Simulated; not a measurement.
# Lattice vibrations of RbBr along high-symmetry lines

RbBr in the cubic space group Fm3̄m; a = 6.668 Å. The plot shows phonons computed with LDA from force constants that density-functional perturbation theory gave on 4 × 4 × 4 wavevectors (a plane-wave cutoff of 599 eV and 8 × 8 × 8 k-points), at the computed lattice constants. The density of states is smoothed a little.

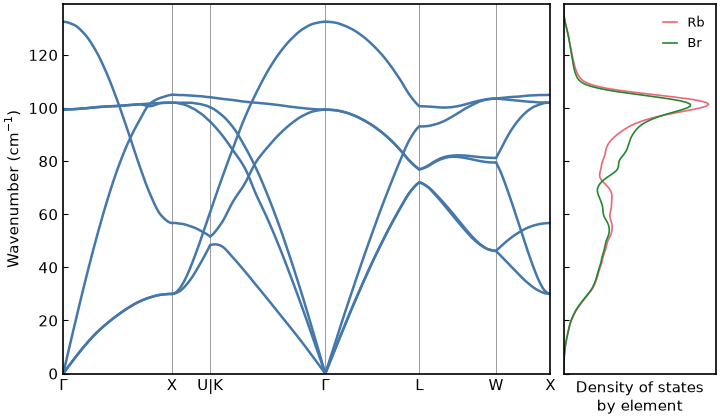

The top of the dispersion is 132 cm⁻¹, reached at Γ. Half of the modes lie below 82.0 cm⁻¹, and the density of states is highest near 101 cm⁻¹. At 300 K the thermal energy kT corresponds to 209 cm⁻¹; the harmonic heat capacity then reaches 99 % of the classical 3R per mole of atoms. The zero-point energy comes to 14.2 meV per atom. The LO–TO splitting is included. It puts the highest mode at Γ, approached from X, at 132 cm⁻¹; without it all modes there would lie at 99.4 cm⁻¹ or below.

Run time: 73 s on 4 threads of Arm Neoverse V2, shared host (DFPT phonons, LDA, RbBr, 2 atoms, k-mesh 8×8×8, cutoff 598.7 eV, q-mesh 4×4×4).
